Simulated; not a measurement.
**Band-structure calculation of K₃NaS₂**

System: K₃NaS₂ (6 atoms in the cell).
Method: DFT, LDA, plane waves, PAW, no spin polarisation.

The structure derives from a Materials Project entry. The geometry comes from this level: r2SCAN.

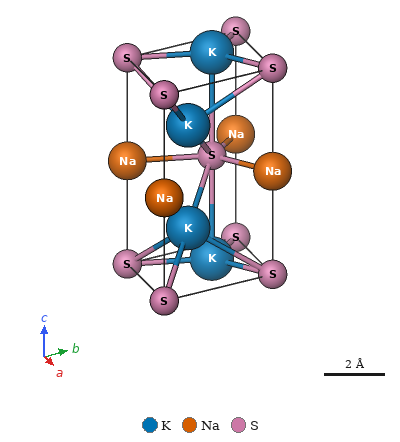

The structure (ball-and-stick view of the cell of the calculation, seen slightly off an axis). An atom can appear more than once, as a periodic image.

**Key numbers**

```csv
quantity,value
outcome,converged
space group (tolerance 0.01 Å),P-6m2 (187)
electrons treated,48
free energy,−7700.7514 eV
Fermi energy,3.946 eV
gap on the k-point mesh,1.80 eV
pressure,−2.08 GPa
largest force (length of the vector),0.006 eV/Å
hardware,"4 threads of Arm Neoverse V1, 24 GiB of memory available, shared host"
wall time,3.3 s (CPU time 12 s)
peak memory,0.42 GiB
```

**Input**
```yaml
crystal:
  lattice:
    - [5.0662497466, 0.0, 0.0]
    - [-2.5331248733, 4.3875009825, 0.0]
    - [0.0, 0.0, 7.1475614173]
  atoms:
    - { symbol: K, position: [0.6666666667, 0.3333333333, 0.7488885858] }
    - { symbol: K, position: [0.6666666667, 0.3333333333, 0.2511114142] }
    - { symbol: K, position: [0.3333333333, 0.6666666667, 0.0] }
    - { symbol: Na, position: [0.0, 0.0, 0.5] }
    - { symbol: S, position: [0.3333333333, 0.6666666667, 0.5] }
    - { symbol: S, position: [0.0, 0.0, 0.0] }
kpoints:
  mp_grid: { grid: [6, 6, 4] }
  band_path:
    path:
      - [0.0, 0.0, 0.0]
      - [0.5, 0.0, 0.0]
      - [0.3333333333, 0.3333333333, 0.0]
      - [0.0, 0.0, 0.5]
      - [0.5, 0.0, 0.5]
      - [0.3333333333, 0.3333333333, 0.5]
    npoints: 1
hamiltonian:
  xc: lda
scf:
  occupations: { method: fixed }
  n_extra_bands: 5
output:
  forces: true
  stress: true
  eigenvalues: true
  write_density: true
  write_potential: true
  elf: true
  volumetric_format: npy
```

Run as:
```bash
dft run input.yaml --threads 4 --pin off --max-ram 5529MiB --backend cpu --events-out ev --progress --plain --runs-dir out
```

**What the program printed**
```
scf.n_extra_bands = 5 over 24 filled bands (N_el = 48.0): the run solves 29 bands
Engine: dft, aarch64-unknown-linux-gnu
Pseudopotentials: kind: paw
Pseudopotential: K, paw, valence charge 9, recommended cutoff 420 eV (normal), K.paw
Pseudopotential: Na, paw, valence charge 9, recommended cutoff 420 eV (normal), Na.paw
Pseudopotential: S, paw, valence charge 6, recommended cutoff 420 eV (normal), S.paw
Functional definition: SPW92
  exchange = slater_x
  correlation = pw_c
Crystal: 6 atoms, lattice volume = 158.877 Å³
Basis set: ecut = 420 eV, 3137 PW (Γ)
Bands: 29, of which v1, the nominal top of the filled ones, is band 24 counted from 1 (23 counted from 0)
Symmetry: 12 space group operations
Space group: P-6m2 (ITA 187), of the structure as read, at distance tolerance 5.4e-5 Å
k-points: 21 of 144 (time reversal used)
Non-local potential: K, projectors of the file, l = 0: 3, l = 1: 2, l = 2: 2
Non-local potential: Na, projectors of the file, l = 0: 3, l = 1: 2, l = 2: 1
Non-local potential: S, projectors of the file, l = 0: 2, l = 1: 2, l = 2: 2
PAW form: soft (Blöchl's): semilocal exchange-correlation on the pseudo side does not see the compensation charge
PAW frozen core: K, regenerated for the run's functional, and the local potential with it (the file was generated under x = pbe(κ = 0.804, μ = 0.2195149727645171), c = pbe(β = 0.06672455060314922))
PAW frozen core: Na, regenerated for the run's functional, and the local potential with it (the file was generated under x = pbe(κ = 0.804, μ = 0.2195149727645171), c = pbe(β = 0.06672455060314922))
PAW frozen core: S, regenerated for the run's functional, and the local potential with it (the file was generated under x = pbe(κ = 0.804, μ = 0.2195149727645171), c = pbe(β = 0.06672455060314922))
PAW one-centre angular grid: K, 110 points (default); XC on 64 Gauss nodes
PAW one-centre angular grid: Na, 110 points (default); XC on 64 Gauss nodes
PAW one-centre angular grid: S, 110 points (default); XC on 64 Gauss nodes
Initial density: superposition of atomic densities (neutral atoms: chi_scale 0, normalization atom), corrected by the library's trained network
Initial wavefunctions: pseudopotential atomic-orbital guess
Functional: x = slater, c = lda
SCF iter   1: F=—  HF=-7700.779805 eV  |F-HF|=—  |Δ(HF+E_count)|=         —  Δρ=6.59e-3  dr2=7.71e-2  ethr=1.77e-3  ⟨swp⟩=4.9  Hψ=2392  notcnv=0  defer=55
preconditioner: auto → Resta (q_TF=auto, 2.235 Å⁻¹)  ε∞=2.8  [insulator: Δε(μ)=1.685 eV  Ē_g=12.947 eV  n_scr=22 (ndim 8)  ℏωp=17.2 eV  f_vac=0.000  ε∞_Penn≈2.8]
SCF iter   2: F=—  HF=-7700.754601 eV  |F-HF|=—  |Δ(HF+E_count)|=   2.52e-2  Δρ=2.98e-3  dr2=1.04e-2  ethr=1.61e-4  ⟨swp⟩=2.4  Hψ=1088  notcnv=0  defer=62
SCF iter   3: F=—  HF=-7700.751573 eV  |F-HF|=—  |Δ(HF+E_count)|=   3.03e-3  Δρ=8.25e-4  dr2=9.97e-4  ethr=2.18e-5  ⟨swp⟩=2.8  Hψ=1004  notcnv=0  defer=63
SCF iter   4: F=—  HF=-7700.751390 eV  |F-HF|=—  |Δ(HF+E_count)|=   1.82e-4  Δρ=1.17e-4  dr2=1.66e-5  ethr=2.08e-6  ⟨swp⟩=2.0  Hψ=699  notcnv=0  defer=61
SCF iter   5: F=—  HF=-7700.751393 eV  |F-HF|=—  |Δ(HF+E_count)|=   3.32e-6  Δρ=3.99e-5  dr2=1.85e-6  ethr=3.45e-8  ⟨swp⟩=2.0  Hψ=1087  notcnv=0  defer=27
SCF iter   6: F=—  HF=-7700.751394 eV  |F-HF|=—  |Δ(HF+E_count)|=   3.00e-7  Δρ=6.52e-6  dr2=1.01e-7  ethr=3.86e-9  ⟨swp⟩=2.0  Hψ=1087  notcnv=0  defer=27
SCF iter   7: F=-7700.751394 eV  HF=-7700.751394 eV  |F-HF|=7.55e-9  |Δ(HF+E_count)|=   9.57e-9  Δρ=2.36e-6  dr2=1.17e-8  ethr=2.08e-10  ⟨swp⟩=15.7  Hψ=4414  notcnv=0
SCF 1 converged in 7 iterations: F = -7700.751394 eV  dr2 = 1.17e-8
  greatest PAW one-centre occupation: 0.999 electrons in one spin orbital (limit 2), on the Na atom at site 3 (counted from 0), in its partial waves of l = 0
```

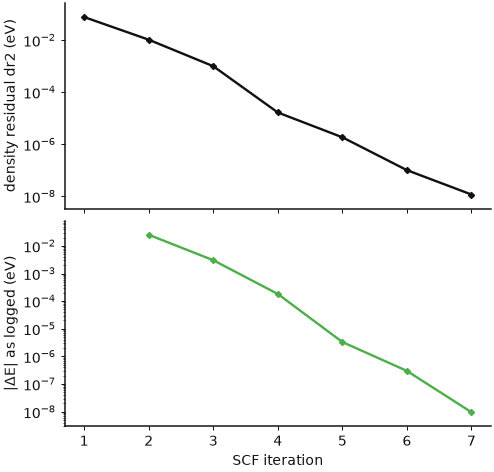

Convergence of the self-consistent field: density residual dr2 and size of the energy change against the SCF iteration. The residual falls at every step.

```
NSCF: frozen V_eff on 6 k-points
SCF converged after 7 iterations
Free energy (F): -7700.751394 eV
Harris-Foulkes:  -7700.751394 eV  (|F-HF|=7.55e-9)
Internal energy: -7700.751394 eV  (E = F + TS)
E sigma→0 (E₀):  -7700.751394 eV
Fermi energy:    3.945607 eV
--- Per-component energies (eV) ---
  E_band       = -518.848468
  E_kinetic    = 1096.354574
  E_local      = -3153.623810  (includes V_loc(G=0)·N_el)
  E_nonlocal   = 221.557201
  E_hartree    = 1088.521898
  E_xc         = -630.709872
  E_vxc        = -717.212026  (∫ρ·V_xc dr)
  E_paw        = -3610.309097  (= ΣΔE_a)
  E_vpaw       = -142.968370  (= ΣTr[D̂ρ^β])
  E_aug_tail   = -0.000013  (compensation charges beyond the density's cutoff)
  E_ewald      = -2713.762059
  E_core_change = 1.219785  (= ΣΔE_core)
  E_smearing   = -0.000000  (= −TS)
  E_closure    = -0.000000  (closes the sum)
  Σ components = -7700.751394   (vs F -7700.751394, Δ=0.00e0)
--- Forces (eV/Å), atoms counted from 1 ---
  atom   1  K      0.00000000     0.00000000    -0.00599576
  atom   2  K      0.00000000     0.00000000     0.00599576
  atom   3  K     -0.00000000     0.00000000     0.00000000
  atom   4  Na     0.00000000    -0.00000000     0.00000000
  atom   5  S      0.00000000     0.00000000     0.00000000
  atom   6  S     -0.00000000    -0.00000000     0.00000000
  max |Σ_I F_I| component: 5.09e-17 eV/Å
--- Stress (GPa, compression-positive) ---
       -2.347205      -0.000000       0.000000
        0.000000      -2.347205       0.000000
        0.000000       0.000000      -1.559493
  P = ⅓ Tr σ = -2.0846 GPa (-20.846 kbar)
--- Band table (eV; the first three rows and the last of 21) ---
  k-point 0: bands = ["-46.9907", "-25.7783", "-25.7286", "-24.9559", "-19.5086", "-19.4937", "-19.4937", "-9.8188", "-9.4958", "-9.4958", "-9.3914", "-9.3914", "-9.3380", "-8.7135", "-8.7118", "-8.7118", "-6.4191", "-6.0508", "2.3922", "2.8988", "2.8988", "3.3946", "3.3946", "3.9456", "5.7413", "7.9461", "8.4779", "8.5719", "8.5719"]
  k-point 1: bands = ["-46.9907", "-25.7711", "-25.7359", "-24.9558", "-19.5086", "-19.4937", "-19.4937", "-9.7511", "-9.4837", "-9.4837", "-9.4094", "-9.4048", "-9.4048", "-8.7271", "-8.7108", "-8.7108", "-6.3742", "-6.0756", "2.4973", "2.9562", "2.9562", "3.3158", "3.3158", "3.4960", "6.2912", "8.0940", "8.5593", "8.5593", "8.5613"]
  k-point 2: bands = ["-46.9907", "-25.7556", "-25.7516", "-24.9556", "-19.5086", "-19.4937", "-19.4937", "-9.5982", "-9.5666", "-9.4646", "-9.4646", "-9.4250", "-9.4250", "-8.7398", "-8.7098", "-8.7098", "-6.3195", "-6.1106", "2.7705", "2.9704", "3.0627", "3.0627", "3.1882", "3.1882", "6.9865", "7.7163", "8.6075", "8.6075", "9.1072"]
  k-point 20: bands = ["-46.9907", "-25.7503", "-25.7484", "-24.9600", "-19.5088", "-19.4955", "-19.4943", "-9.6174", "-9.6122", "-9.5620", "-9.5427", "-9.4531", "-9.4441", "-8.7746", "-8.7088", "-8.6576", "-6.2406", "-5.7731", "2.2537", "2.5910", "2.7237", "3.2864", "3.3143", "3.4479", "8.3505", "8.6438", "8.8932", "8.9175", "9.3654"]
```

**File bands.tsv**
```
# k_distance	band_0	band_1	band_2	band_3	band_4	band_5	band_6	band_7	band_8	band_9	band_10	band_11	band_12	band_13	band_14	band_15	band_16	band_17	band_18	band_19	band_20	band_21	band_22	band_23	band_24	band_25	band_26	band_27	band_28
# fermi_ev = 3.945607
# lock_threshold_ev = 1e-6
# [0, 0, 0] at k_distance = 0.000000
# [0.5, 0, 0] at k_distance = 0.716032
# [0.3333333333, 0.3333333333, 0] at k_distance = 1.129434
# [0, 0, 0.5] at k_distance = 2.065806
# [0.5, 0, 0.5] at k_distance = 2.781838
# [0.3333333333, 0.3333333333, 0.5] at k_distance = 3.195240
# levels_relative_to = fermi_ev
# free_energy_ev = -7700.751394
# largest_residual_norms_ev = 5.880e-4 1.506e-4 1.554e-4 1.082e-3 7.234e-4 7.265e-4 7.893e-4 5.303e-4 6.163e-4 6.774e-4 4.942e-4 6.171e-4 5.688e-4 5.902e-4 5.076e-4 6.341e-4 6.280e-4 8.280e-4 1.622e-3 1.681e-3 1.669e-3 1.480e-3 4.014e-4 4.164e-4 6.771e-4 5.654e-4 7.000e-4 8.036e-4 1.508e-3
0.000000	-50.936289	-29.723887	-29.674171	-28.901471	-23.454188	-23.439347	-23.439347	-13.764444	-13.441430	-13.441430	-13.337017	-13.337017	-13.283572	-12.659113	-12.657446	-12.657446	-10.364748	-9.996396	-1.553367	-1.046768	-1.046768	-0.550978	-0.550978	0.000000	1.795656	4.000487	4.532326	4.626343	4.626343
0.716032	-50.936275	-29.717753	-29.672946	-28.905124	-23.454391	-23.440965	-23.439788	-13.794769	-13.505495	-13.486446	-13.428950	-13.344743	-13.261835	-12.778525	-12.631867	-12.605545	-10.218190	-9.749853	-1.820281	-0.999194	-0.987637	-0.850755	-0.686524	-0.476854	3.144702	4.319787	4.740304	4.984848	5.583901
1.129434	-50.936273	-29.716987	-29.672792	-28.905573	-23.454416	-23.441101	-23.439914	-13.779957	-13.589139	-13.448930	-13.426457	-13.358949	-13.260035	-12.728314	-12.673498	-12.598872	-10.207561	-9.720251	-1.511468	-1.495674	-1.015523	-0.766035	-0.705437	-0.435375	3.820774	4.142405	4.154443	4.897855	5.431634
2.065806	-50.936289	-29.701188	-29.697252	-28.901255	-23.454203	-23.439347	-23.439347	-13.543778	-13.512189	-13.410248	-13.410248	-13.370602	-13.370602	-12.685430	-12.655393	-12.655393	-10.265062	-10.056197	-1.175073	-0.975210	-0.882887	-0.882887	-0.757374	-0.757374	3.040883	3.770725	4.661906	4.661906	5.161620
2.781838	-50.936275	-29.696070	-29.694835	-28.905092	-23.454408	-23.440962	-23.439788	-13.595575	-13.511759	-13.491683	-13.455785	-13.431912	-13.379575	-12.752089	-12.628032	-12.611540	-10.194516	-9.749091	-1.895996	-1.384387	-0.985968	-0.618459	-0.490940	-0.481678	3.769491	4.287566	4.473111	5.043629	5.887690
3.195240	-50.936273	-29.695923	-29.694044	-28.905566	-23.454434	-23.441103	-23.439908	-13.563050	-13.557794	-13.507633	-13.488325	-13.398751	-13.389720	-12.720257	-12.654396	-12.603198	-10.186231	-9.718720	-1.691865	-1.354582	-1.221931	-0.659230	-0.631309	-0.497692	4.404861	4.698155	4.947614	4.971914	5.419840
```

**File rho_z.tsv**
```
# z_ang	rho[e/angstrom^3]
# format = dft-planar-average/11
# lattice	5.066249747	0.000000000	0.000000000
# lattice	-2.533124873	4.387500982	0.000000000
# lattice	0.000000000	0.000000000	7.147561417
# sites	6
# site	19	2.533124873	1.462500327	5.352727162
# site	19	2.533124873	1.462500327	1.794834256
# site	19	0.000000000	2.925000655	0.000000000
# site	11	0.000000000	0.000000000	3.573780709
# site	16	0.000000000	2.925000655	3.573780709
# site	16	0.000000000	0.000000000	0.000000000
0.000000	5.045380e-1
0.148908	4.909624e-1
0.297815	4.472133e-1
0.446723	3.741349e-1
0.595630	2.882395e-1
0.744538	2.139579e-1
0.893445	1.694082e-1
1.042353	1.615238e-1
1.191260	1.879154e-1
1.340168	2.368017e-1
1.489075	2.884051e-1
1.637983	3.242987e-1
1.786890	3.371517e-1
1.935798	3.264946e-1
2.084705	2.922878e-1
2.233613	2.401016e-1
2.382520	1.863983e-1
2.531428	1.494558e-1
2.680336	1.392833e-1
2.829243	1.565515e-1
2.978151	2.074033e-1
3.127058	3.172822e-1
3.275966	4.818065e-1
3.424873	6.338752e-1
3.573781	6.953180e-1
3.722688	6.338752e-1
3.871596	4.818065e-1
4.020503	3.172822e-1
4.169411	2.074033e-1
4.318318	1.565515e-1
4.467226	1.392833e-1
4.616133	1.494558e-1
4.765041	1.863983e-1
4.913948	2.401016e-1
5.062856	2.922878e-1
5.211764	3.264946e-1
5.360671	3.371517e-1
5.509579	3.242987e-1
5.658486	2.884051e-1
5.807394	2.368017e-1
5.956301	1.879154e-1
6.105209	1.615238e-1
6.254116	1.694082e-1
6.403024	2.139579e-1
6.551931	2.882395e-1
6.700839	3.741349e-1
6.849746	4.472133e-1
6.998654	4.909624e-1
```

**File v_z.tsv**
```
# z_ang	v_es[eV]	v_tot[eV]
# format = dft-planar-average/11
# xc	lda
# density_cutoff_ev	1680
# datasets	K=:simpson_from_first_knot:soft:shift=-888019	Na=:simpson_from_first_knot:soft:shift=-1998044	S=:simpson_from_first_knot:soft:shift=-1176600
# lattice	5.066249747	0.000000000	0.000000000
# lattice	-2.533124873	4.387500982	0.000000000
# lattice	0.000000000	0.000000000	7.147561417
# sites	6
# site	19	2.533124873	1.462500327	5.352727162
# site	19	2.533124873	1.462500327	1.794834256
# site	19	0.000000000	2.925000655	0.000000000
# site	11	0.000000000	0.000000000	3.573780709
# site	16	0.000000000	2.925000655	3.573780709
# site	16	0.000000000	0.000000000	0.000000000
0.000000	-1.697548e0	-1.268907e1
0.148908	-1.460616e0	-1.231266e1
0.297815	-7.239490e-1	-1.120157e1
0.446723	5.563937e-1	-9.416791e0
0.595630	2.232289e0	-7.206296e0
0.744538	3.811239e0	-5.122397e0
0.893445	4.728699e0	-3.785962e0
1.042353	4.821577e0	-3.407621e0
1.191260	4.362476e0	-3.720314e0
1.340168	3.680709e0	-4.367206e0
1.489075	3.038830e0	-5.043869e0
1.637983	2.600198e0	-5.537745e0
1.786890	2.445242e0	-5.718042e0
1.935798	2.598633e0	-5.530324e0
2.084705	3.042013e0	-4.994106e0
2.233613	3.704419e0	-4.210136e0
2.382520	4.439461e0	-3.371955e0
2.531428	5.010232e0	-2.774821e0
2.680336	5.140905e0	-2.746804e0
2.829243	4.591089e0	-3.545294e0
2.978151	3.357219e0	-5.139879e0
3.127058	1.753441e0	-7.160717e0
3.275966	2.579284e-1	-9.063810e0
3.424873	-7.596183e-1	-1.038521e1
3.573781	-1.118975e0	-1.085723e1
3.722688	-7.596183e-1	-1.038521e1
3.871596	2.579284e-1	-9.063810e0
4.020503	1.753441e0	-7.160717e0
4.169411	3.357219e0	-5.139879e0
4.318318	4.591089e0	-3.545294e0
4.467226	5.140905e0	-2.746804e0
4.616133	5.010232e0	-2.774821e0
4.765041	4.439461e0	-3.371955e0
4.913948	3.704419e0	-4.210136e0
5.062856	3.042013e0	-4.994106e0
5.211764	2.598633e0	-5.530324e0
5.360671	2.445242e0	-5.718042e0
5.509579	2.600198e0	-5.537745e0
5.658486	3.038830e0	-5.043869e0
5.807394	3.680709e0	-4.367206e0
5.956301	4.362476e0	-3.720314e0
6.105209	4.821577e0	-3.407621e0
6.254116	4.728699e0	-3.785962e0
6.403024	3.811239e0	-5.122397e0
6.551931	2.232289e0	-7.206296e0
6.700839	5.563937e-1	-9.416791e0
6.849746	-7.239490e-1	-1.120157e1
6.998654	-1.460616e0	-1.231266e1
```

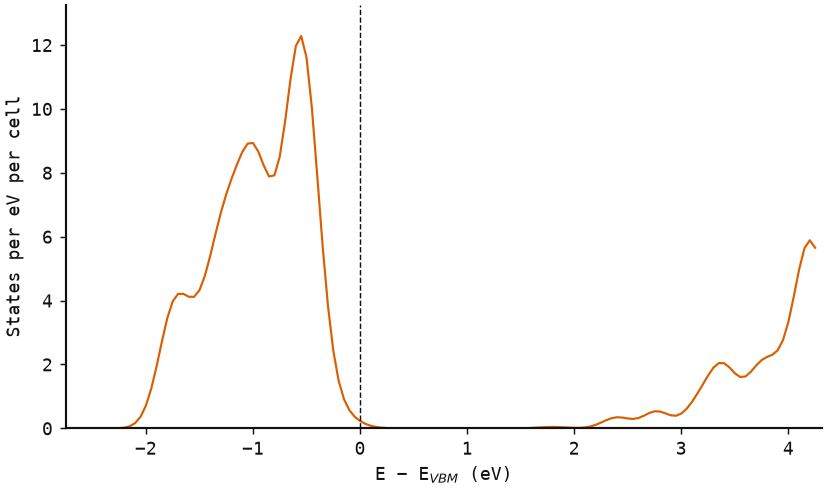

Density of states (the curve is built from the levels of the k mesh with Gaussians 0.3 eV wide, which also blur the band edges), with energies from the valence-band top. There is a gap of 1.80 eV on the k-point mesh. Small ripples come from the finite k-point mesh.

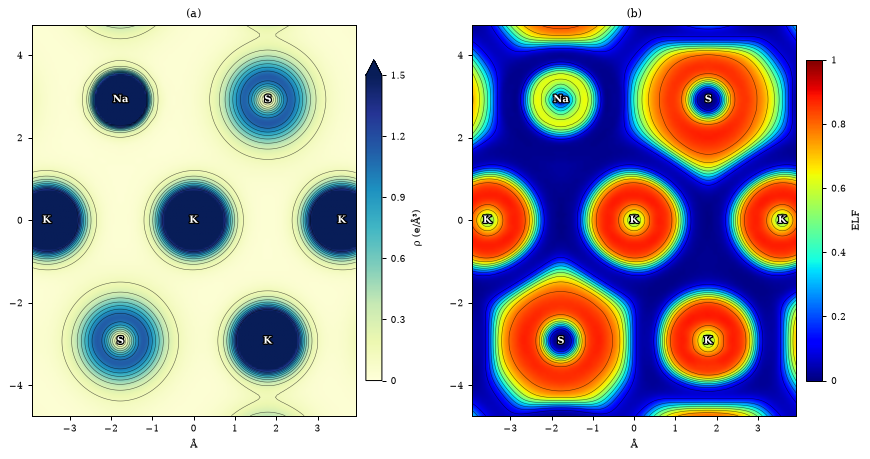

(a) valence pseudo-density; (b) electron localisation function on the (110) plane of the conventional cell. The section cuts through K, Na and S sites. Away from the nuclei the density in this plane falls to 0.02 e/Å³ at its lowest. The strong features right at K and Na lie inside the PAW spheres (semicore, d or f shells) and say nothing about bonding. Core electrons are frozen (PAW), so the fields are smoothed inside the atomic spheres.

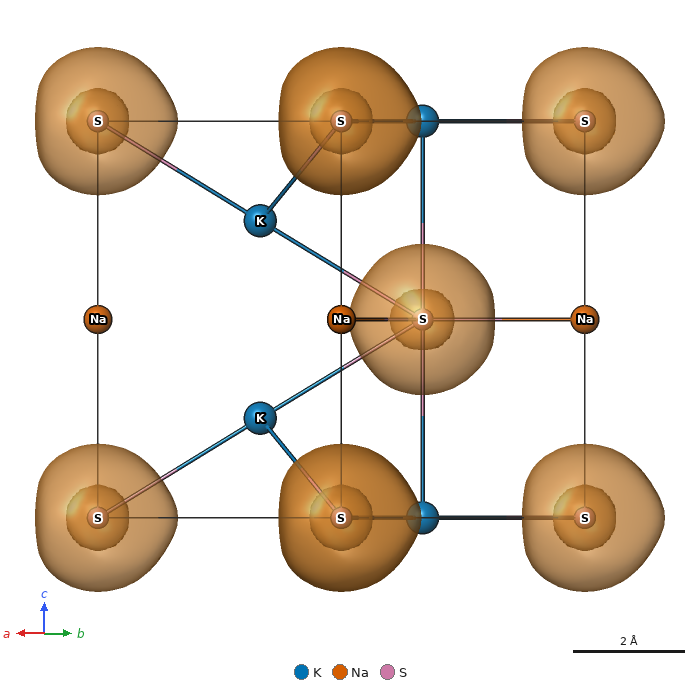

Isosurface of the electron localisation function at 0.75 (orange), seen along [110]. Only the valence region is drawn (cores and ρ < 0.01 e/Å³ removed). Sticks mark near contacts. The outline is the cell set on symmetry axes. Values along the shortest contacts: K–S (2.92 Å): the ELF peaks at about 0.85 in the valence shell of S, 0.8 Å from its nucleus, and drops to about 0.05 between the two atoms (two separate closed shells).
